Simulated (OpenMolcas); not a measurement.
Multiconfigurational calculation, with input and output: Pt⁴⁺

System: Pt⁴⁺.
Method: state-averaged SS-CASPT2, IPEA shift 0.25, sigma2 shift 0.3 hartree, closed shells 5s 5p correlated, active space 6 electrons in the shells 5d 6d, basis ANO-RCC-VQZP, DKH2 scalar Hamiltonian, spin-orbit coupling by RASSI with atomic mean-field integrals (OpenMolcas).

### Summary

```tsv
quantity	value
outcome	converged; degenerate states are split by up to 286 cm⁻¹
lowest level	5d⁶ ⁵D₄
first excited level	5d⁶ ⁵D₂, 6,142 cm⁻¹
energy of the lowest spin-free term	−18392.78099 hartree
energy of the lowest spin-orbit level	−18392.82738 hartree
CASPT2 correlation energy	−0.3765 hartree
largest spread among components of a term	286.1 cm⁻¹
lowest reference weight	0.935
hardware	1 CPU thread, shared host
wall time	43 min
```

### Notes

The components of ³F, which symmetry makes degenerate, are split by 286 cm⁻¹ in CASPT2, and those of 4 more by over 50 cm⁻¹. This is an artefact; the levels of such states rest on averages and are uncertain by about as much. The run is of multi-state type; this report uses its single-state energies. Caveats: extra active shells serve correlation only, their own levels not computed; only configurations of the active space are included.

### Input
```
&GATEWAY
Coord
1

Pt 0.0 0.0 0.0
Basis=ANO-RCC-VQZP
Group=XYZ
NoMove
AngMom=0.0 0.0 0.0
AMFI
&SEWARD
&RASSCF
FileOrb=start.orb
Symmetry=1
Spin=5
nActEl=6 0 0
Inactive=15 19
Ras2=5 0
CIRoot=5 5 1
SDav=5
CIMx=300
Iter=120 100
PrWF=0.3
OrbListing=Nothing
MaxOrb=0
Atom
>>> COPY $Project.JobIph JOBPRE
&RASSCF
FileOrb=start.orb
Symmetry=1
Spin=5
nActEl=6 0 0
Inactive=15 19
Ras2=10 0
CIRoot=5 5 1
SDav=2310
CIMx=300
Iter=120 100
PrWF=0.3
OrbListing=Nothing
MaxOrb=0
Atom
>>> COPY $Project.JobIph JOB001
&RASSCF
FileOrb=start.orb
Symmetry=1
Spin=3
nActEl=6 0 0
Inactive=15 19
Ras2=10 0
CIRoot=45 45 1
SDav=500
CIMx=300
Iter=120 100
PrWF=0.3
OrbListing=Nothing
MaxOrb=0
Atom
>>> COPY $Project.JobIph JOB002
&RASSCF
FileOrb=start.orb
Symmetry=1
Spin=1
nActEl=6 0 0
Inactive=15 19
Ras2=10 0
CIRoot=49 49 1
SDav=500
CIMx=300
Iter=120 100
PrWF=0.3
OrbListing=Nothing
MaxOrb=0
Atom
>>> COPY $Project.JobIph JOB003
&RASSI
NrOfJobIphs=3 5 45 49
1 2 3 4 5
1 2 3 4 5 6 7 8 9 10 11 12 13 14 15 16 17 18 19 20 21 22 23 24 25 26 27
28 29 30 31 32 33 34 35 36 37 38 39 40 41 42 43 44 45
1 2 3 4 5 6 7 8 9 10 11 12 13 14 15 16 17 18 19 20 21 22 23 24 25 26 27
28 29 30 31 32 33 34 35 36 37 38 39 40 41 42 43 44 45 46 47 48 49
IphNames
JOB001
JOB002
JOB003
EJob
SpinOrbit
DIPRint=1.0
SOCoupling=1000.0
Subsets=2
MEES
Property=10
'ANGMOM' 1 'ANGMOM' 2 'ANGMOM' 3 'MLTPL  1' 1 'MLTPL  1' 2 'MLTPL  1' 3
'AMFI' 1 'AMFI' 2 'AMFI' 3 'MLTPL  2' 6
SOProperty=3
'ANGMOM' 1 'ANGMOM' 2 'ANGMOM' 3
>>> COPY JOB001 $Project.JobIph
&CASPT2
Multistate=5 1 2 3 4 5
Frozen=14 16
IPEA=0.25
Sig2=0.3
MaxIter=60
WThr=0.0 0.3 0.05
PrWF=0.5
NoMix
>>> COPY JOB002 $Project.JobIph
&CASPT2
Multistate=45 1 2 3 4 5 6 7 8 9 10 11 12 13 14 15 16 17 18 19 20 21 22
23 24 25 26 27 28 29 30 31 32 33 34 35 36 37 38 39 40 41 42 43 44 45
Frozen=14 16
IPEA=0.25
Sig2=0.3
MaxIter=60
WThr=0.0 0.3 0.05
PrWF=0.5
NoMix
>>> COPY JOB003 $Project.JobIph
&CASPT2
Multistate=49 1 2 3 4 5 6 7 8 9 10 11 12 13 14 15 16 17 18 19 20 21 22
23 24 25 26 27 28 29 30 31 32 33 34 35 36 37 38 39 40 41 42 43 44 45 46
47 48 49
Frozen=14 16
IPEA=0.25
Sig2=0.3
MaxIter=60
WThr=0.0 0.3 0.05
PrWF=0.5
NoMix
```

The file start.orb holds starting orbitals from an earlier step. A driver script formed the levels outside the program, from RASSI's spin-orbit matrix and the CASPT2 energies (for multi-state variants, the effective Hamiltonian), averaged over the components of each term or state. The log and the time are those of the CASPT2 step.

Run as:
```bash
OMP_NUM_THREADS=1 MOLCAS_MEM=2252 MOLCAS_PROJECT=a pymolcas a.inp > a.log  # once for each step of the input, in one work folder
```

### Log (extracts)
```
--- CASPT2 ---
Orbital specifications:
      -----------------------

      Symmetry species                           1   2
                                                ag  au
      Frozen orbitals                           14  16
      Inactive orbitals                          1   3
      Active orbitals                           10   0
      Secondary orbitals                        32  44
      Deleted orbitals                           0   0
      Number of basis functions                 57  63
Type of calculation                        MS-CASPT2
      Fock operator                              state-specific
      IPEA shift                                 0.25
      Real shift                                 0.00
      Imaginary shift                            0.00
      Sigma^2 regularizer                        0.30
      The input orbitals will be transformed to quasi-canonical
Reference energy:      -18392.4044679959
      E2 (Non-variational):      -0.3764691734
      Shift correction:          -0.0000018247
      E2 (Variational):          -0.3764709981
      Total energy:          -18392.7809389940
      Residual norm:              0.0000004982
      Reference weight:           0.95026
      Contributions to the CASPT2 correlation energy
      Active & Virtual Only:         -0.0908286087
      One Inactive Excited:          -0.1906959185
      Two Inactive Excited:          -0.0949446462
Reference energy:      -18392.4044679959
      E2 (Non-variational):      -0.3765296722
      Shift correction:          -0.0000070936
      E2 (Variational):          -0.3765367658
      Total energy:          -18392.7810047617
      Residual norm:              0.0000005496
      Reference weight:           0.95011
      Contributions to the CASPT2 correlation energy
      Active & Virtual Only:         -0.0908912927
      One Inactive Excited:          -0.1906936628
      Two Inactive Excited:          -0.0949447168
::    CASPT2 Root  1     Total energy: -18392.78093899
::    CASPT2 Root  2     Total energy: -18392.78100476
::    CASPT2 Root  3     Total energy: -18392.78098088
::    CASPT2 Root  4     Total energy: -18392.78100612
::    CASPT2 Root  5     Total energy: -18392.78102682
::    MS-CASPT2 Root  1     Total energy: -18392.78104827
::    MS-CASPT2 Root  2     Total energy: -18392.78102770
::    MS-CASPT2 Root  3     Total energy: -18392.78099356
::    MS-CASPT2 Root  4     Total energy: -18392.78097246
::    MS-CASPT2 Root  5     Total energy: -18392.78091559
--- CASPT2 ---
Orbital specifications:
      -----------------------

      Symmetry species                           1   2
                                                ag  au
      Frozen orbitals                           14  16
      Inactive orbitals                          1   3
      Active orbitals                           10   0
      Secondary orbitals                        32  44
      Deleted orbitals                           0   0
      Number of basis functions                 57  63
Type of calculation                        MS-CASPT2
      Fock operator                              state-specific
      IPEA shift                                 0.25
      Real shift                                 0.00
      Imaginary shift                            0.00
      Sigma^2 regularizer                        0.30
      The input orbitals will be transformed to quasi-canonical
Reference energy:      -18392.3165725717
      E2 (Non-variational):      -0.3841465459
      Shift correction:          -0.0000011556
      E2 (Variational):          -0.3841477015
      Total energy:          -18392.7007202733
      Residual norm:              0.0000005093
      Reference weight:           0.94909
      Contributions to the CASPT2 correlation energy
      Active & Virtual Only:         -0.0938437586
      One Inactive Excited:          -0.1985331643
      Two Inactive Excited:          -0.0917696230
Reference energy:      -18392.3165725717
      E2 (Non-variational):      -0.3841576522
      Shift correction:          -0.0000015474
      E2 (Variational):          -0.3841591996
      Total energy:          -18392.7007317713
      Residual norm:              0.0000005061
      Reference weight:           0.94908
      Contributions to the CASPT2 correlation energy
      Active & Virtual Only:         -0.0938488219
      One Inactive Excited:          -0.1985234083
      Two Inactive Excited:          -0.0917854220
::    CASPT2 Root  1     Total energy: -18392.70072027
::    CASPT2 Root  2     Total energy: -18392.70073177
::    CASPT2 Root  3     Total energy: -18392.70081913
::    CASPT2 Root  4     Total energy: -18392.70073031
::    CASPT2 Root  5     Total energy: -18392.70080917
::    CASPT2 Root  6     Total energy: -18392.70073580
::    CASPT2 Root  7     Total energy: -18392.70071108
::    CASPT2 Root  8     Total energy: -18392.70081635
::    CASPT2 Root  9     Total energy: -18392.70072905
::    CASPT2 Root 10     Total energy: -18392.70069195
::    CASPT2 Root 11     Total energy: -18392.70074159
::    CASPT2 Root 12     Total energy: -18392.69434213
::    CASPT2 Root 13     Total energy: -18392.69436697
::    CASPT2 Root 14     Total energy: -18392.69435318
::    CASPT2 Root 15     Total energy: -18392.69213686
::    CASPT2 Root 16     Total energy: -18392.69217583
::    CASPT2 Root 17     Total energy: -18392.69216166
::    CASPT2 Root 18     Total energy: -18392.69240309
::    CASPT2 Root 19     Total energy: -18392.69243348
::    CASPT2 Root 20     Total energy: -18392.69213593
::    CASPT2 Root 21     Total energy: -18392.69215162
::    CASPT2 Root 22     Total energy: -18392.68631330
::    CASPT2 Root 23     Total energy: -18392.68614352
::    CASPT2 Root 24     Total energy: -18392.68616290
::    CASPT2 Root 25     Total energy: -18392.68609734
::    CASPT2 Root 26     Total energy: -18392.68631210
::    CASPT2 Root 27     Total energy: -18392.68624861
::    CASPT2 Root 28     Total energy: -18392.68626094
::    CASPT2 Root 29     Total energy: -18392.68624435
::    CASPT2 Root 30     Total energy: -18392.68630212
--- CASPT2 ---
Orbital specifications:
      -----------------------

      Symmetry species                           1   2
                                                ag  au
      Frozen orbitals                           14  16
      Inactive orbitals                          1   3
      Active orbitals                           10   0
      Secondary orbitals                        32  44
      Deleted orbitals                           0   0
      Number of basis functions                 57  63
Type of calculation                        MS-CASPT2
      Fock operator                              state-specific
      IPEA shift                                 0.25
      Real shift                                 0.00
      Imaginary shift                            0.00
      Sigma^2 regularizer                        0.30
      The input orbitals will be transformed to quasi-canonical
Reference energy:      -18392.2728014682
      E2 (Non-variational):      -0.3878700540
      Shift correction:          -0.0000004775
      E2 (Variational):          -0.3878705315
      Total energy:          -18392.6606719997
      Residual norm:              0.0000005809
      Reference weight:           0.94833
      Contributions to the CASPT2 correlation energy
      Active & Virtual Only:         -0.0952243588
      One Inactive Excited:          -0.2023951873
      Two Inactive Excited:          -0.0902505079
Reference energy:      -18392.2728014682
      E2 (Non-variational):      -0.3878350431
      Shift correction:          -0.0000005511
      E2 (Variational):          -0.3878355942
      Total energy:          -18392.6606370625
      Residual norm:              0.0000006064
      Reference weight:           0.94833
      Contributions to the CASPT2 correlation energy
      Active & Virtual Only:         -0.0952482754
      One Inactive Excited:          -0.2023361525
      Two Inactive Excited:          -0.0902506152
::    CASPT2 Root  1     Total energy: -18392.66067200
::    CASPT2 Root  2     Total energy: -18392.66063706
::    CASPT2 Root  3     Total energy: -18392.66061557
::    CASPT2 Root  4     Total energy: -18392.66080544
::    CASPT2 Root  5     Total energy: -18392.66081895
::    CASPT2 Root  6     Total energy: -18392.66061972
::    CASPT2 Root  7     Total energy: -18392.66084358
::    CASPT2 Root  8     Total energy: -18392.66100701
::    CASPT2 Root  9     Total energy: -18392.66077284
::    CASPT2 Root 10     Total energy: -18392.66085882
::    CASPT2 Root 11     Total energy: -18392.66079917
::    CASPT2 Root 12     Total energy: -18392.66117806
::    CASPT2 Root 13     Total energy: -18392.66124596
::    CASPT2 Root 14     Total energy: -18392.65714755
::    CASPT2 Root 15     Total energy: -18392.65727842
::    CASPT2 Root 16     Total energy: -18392.65700190
::    CASPT2 Root 17     Total energy: -18392.65740936
::    CASPT2 Root 18     Total energy: -18392.65756956
::    CASPT2 Root 19     Total energy: -18392.65731435
::    CASPT2 Root 20     Total energy: -18392.65743734
::    CASPT2 Root 21     Total energy: -18392.65739798
::    CASPT2 Root 22     Total energy: -18392.65788361
::    CASPT2 Root 23     Total energy: -18392.64436693
::    CASPT2 Root 24     Total energy: -18392.63097050
::    CASPT2 Root 25     Total energy: -18392.63096801
::    CASPT2 Root 26     Total energy: -18392.63099639
::    CASPT2 Root 27     Total energy: -18392.63093574
::    CASPT2 Root 28     Total energy: -18392.63100920
::    CASPT2 Root 29     Total energy: -18392.61542550
::    CASPT2 Root 30     Total energy: -18392.61534514
```

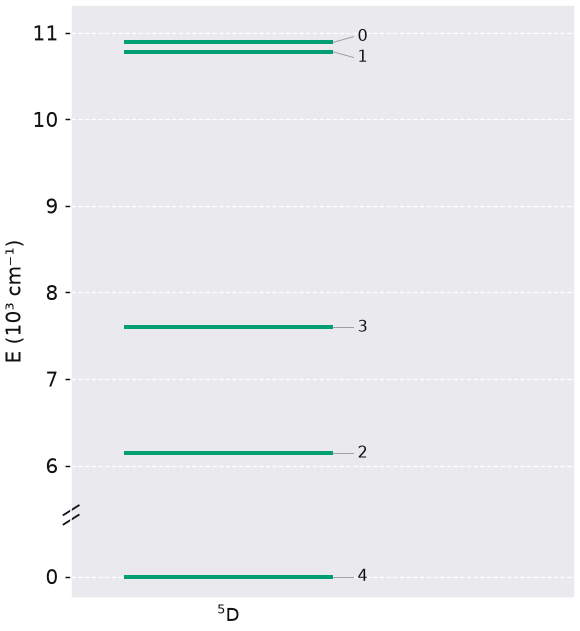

Level diagram of Pt⁴⁺. The lowest level is 5d⁶ ⁵D₄. The first excited level, 5d⁶ ⁵D₂, lies at 6,140 cm⁻¹. The ground term spreads over 10,900 cm⁻¹ in the order J = 4, 2, 3, 1, 0, an irregular order. All levels drawn have even parity, so no electric dipole line joins them. The leading LS term holds 76 % of a level on average. The ground level has g = 1.439. Spin-orbit coupling puts the ground level 10,200 cm⁻¹ below the lowest spin-free term.

| Configuration | Level | E (cm⁻¹) | Landé g |
| --- | --- | --- | --- |
| 5d⁶ | ⁵D₄ | 0 | 1.439 |
| 5d⁶ | ⁵D₂ | 6,142 | 1.440 |
| 5d⁶ | ⁵D₃ | 7,595 | 1.468 |
| 5d⁶ | ⁵D₁ | 10,780 | 1.463 |
| 5d⁶ | ⁵D₀ | 10,890 | – |
